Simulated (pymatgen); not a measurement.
# X-ray and neutron powder patterns of ZnNi₃N

ZnNi₃N in the cubic space group Pm3̄m, a = 3.727 Å (computed by DFT). Both patterns were computed from this one structure by kinematic theory, for X-rays of 0.5 Å and neutrons of 1 Å (nuclear scattering alone). The axis Q = 4π sin θ/λ doesn’t depend on the wavelength, so lines of the same planes stand at the same place.

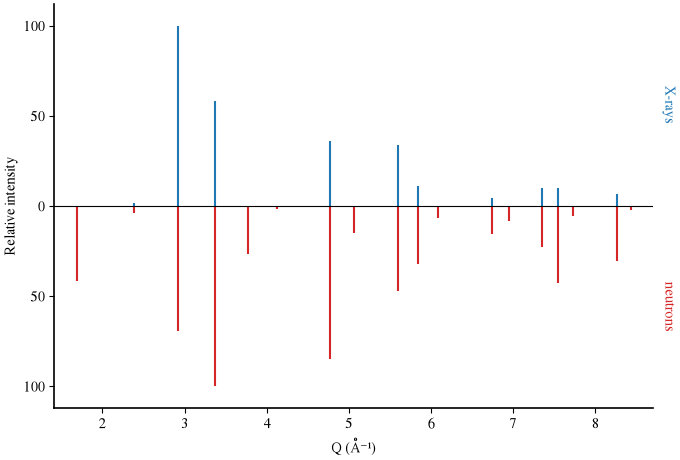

In the range that both cover, (111) (d = 2.152 Å) is the strongest line with X-rays and (200) (d = 1.863 Å) with neutrons. (220) goes from 36 % with X-rays to 85 % with neutrons. (111) goes from 100 % with X-rays to 69 % with neutrons. X-rays scatter from electrons, so Zn with 30 of them outweighs N with 7, and the atoms' scattering falls off towards high Q. Neutrons scatter from nuclei, without such a fall-off, and with scattering lengths that have nothing to do with the number of electrons: 5.7 fm for Zn, 10.3 fm for Ni and 9.4 fm for N. The X-ray pattern was computed with B factors of 0.4 to 0.5 Å², the neutron pattern with B factors of 1.2 to 2.4 Å². Both patterns are scaled to their strongest line in the range shown, and some weak lines are left out. The run says nothing on whether this crystal structure is the stable one.

Wall times of the underlying runs (pymatgen, ZnNi3N), all on 1 thread of Arm Neoverse N1, shared host:

| run | wall time |
| --- | --- |
| X-ray powder pattern | 3 s |
| neutron powder pattern | 2.9 s |
